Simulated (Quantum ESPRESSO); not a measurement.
Consider Ge (P6_3/mmc).

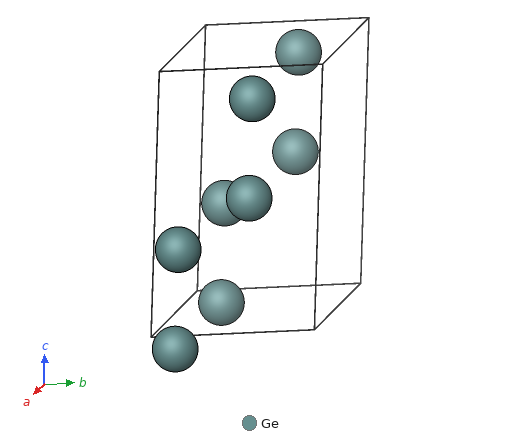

The structure (germanium teal). 2×1×1 cells are drawn.

```
Ge
1.0
     3.99759    0.00000    0.00000
    -1.99879    3.46201    0.00000
     0.00000    0.00000    6.59938
Ge
4
Direct
  0.33333 0.66667 0.93710
  0.66667 0.33333 0.43710
  0.33333 0.66667 0.56290
  0.66667 0.33333 0.06290
```

Absorber: atom 1, with 3 Ge at 2.45 Å and 1 Ge at 2.47 Å (tetrahedral, site symmetry 3m). Method: Quantum ESPRESSO XSpectra, PBEsol, excited-electron core hole (neutral cell), 12-atom cell with 6.9 Å between holes, 4×4×4 k points, dipole transitions, Lorentzian half width 0.98 eV up to 4 eV, rising linearly to 1.75 eV at 25 eV (not a setting of the program: the run's 0.4 eV curve was folded afterwards with a further Lorentzian).

This is not the structure that Ge takes at ambient pressure and room temperature (diamond type); it is a model or a phase of other conditions.

Q: What does the Ge K edge look like?

Main maxima up to 30 eV above the zero (height): 2.8 eV (1.40) and 20.4 eV (0.81). A K edge sees empty p states on the absorber. 

The Ge K spectrum (energy from the energy zero of the input (xe0, at the border of filled and empty states); intensity scaled to a mean of 1 over the first 20 eV; folded afterwards to Lorentzian half width 0.98 eV up to 4 eV, rising linearly to 1.75 eV at 25 eV; the points at xe0, where the cut of filled states can leave a spike, are interpolated; polarised curves are means over the symmetry-equivalent atoms):

```csv
E (eV),isotropic,ε ⊥ c,ε ∥ c
-2.0,0.19,0.18,0.19
-0.5,0.45,0.43,0.47
1.0,1.04,1.02,1.08
2.5,1.37,1.35,1.42
4.0,1.30,1.32,1.26
5.5,1.17,1.18,1.16
7.0,1.18,1.18,1.17
8.5,1.12,1.12,1.13
10.0,1.03,0.99,1.10
11.5,0.98,0.97,0.99
13.0,0.83,0.87,0.76
14.5,0.75,0.76,0.72
16.0,0.77,0.77,0.77
17.5,0.80,0.80,0.81
19.0,0.80,0.79,0.80
20.5,0.81,0.82,0.81
22.0,0.80,0.79,0.81
23.5,0.80,0.80,0.79
25.0,0.81,0.81,0.80
26.5,0.81,0.81,0.81
28.0,0.78,0.79,0.76
29.5,0.77,0.77,0.76
31.0,0.73,0.72,0.76
```

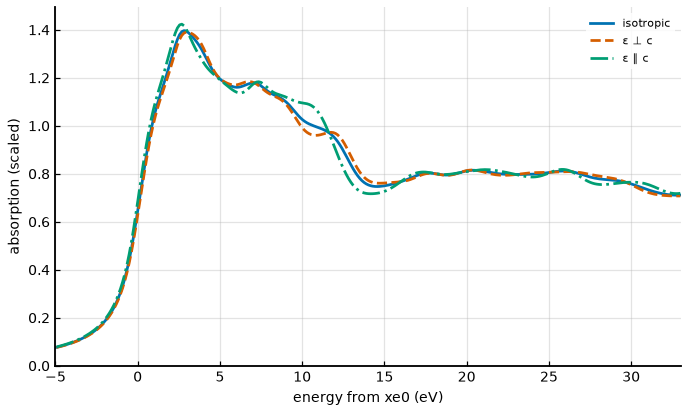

The Ge K edge.

The unit cell's mesh shows no gap over 0.35 eV. That is right for a metallic compound; for a small-gap or correlated insulator it would be the fault of the functional or of the assumed magnetic order, and the hole would be screened too well. The structure is a computed Materials Project entry and may be a hypothetical form.

Measured cost of the runs behind these results (PBEsol, Ge, cutoff 40 Ry), all on 4 MPI ranks of Arm Neoverse V1, shared host:

| program | run | atoms | k-mesh | core hole | wall time |
| --- | --- | --- | --- | --- | --- |
| Quantum ESPRESSO's pw.x | SCF | 4 | 8×8×4 | – | 4.9 s |
| Quantum ESPRESSO's pw.x | SCF | 12 | 5×5×5 | XCH | 35 s |
| Quantum ESPRESSO's xspectra.x | absorption spectrum | 12 | 4×4×4 | XCH | 2 min |

Each time is that of one step. Some steps read the files of earlier runs, which need not all be listed here.

[Banner, clock and machine lines of the logs are left out without a mark of their own.]

[Logs are printed without paths, hosts, clocks, repeated set-up lines and the standing remarks that a program may print on its own settings, such as how far it seeks lower states.]

[Hosts, paths, dates, database ids (printed as entryN), source tags and the programs' standing remarks are cut or masked in the printed files.]

[Lists of maxima count a maximum above −3 eV only where it reaches 4 % of the highest in the window and stands out from its surroundings by 2 % of it (1.5 % where it reaches 55 %); shoulders and weaker maxima are passed over, and of the rest the first, up to two pre-edge ones and the few strongest are named.]

[This study's Quantum ESPRESSO runs used version 7.5.]
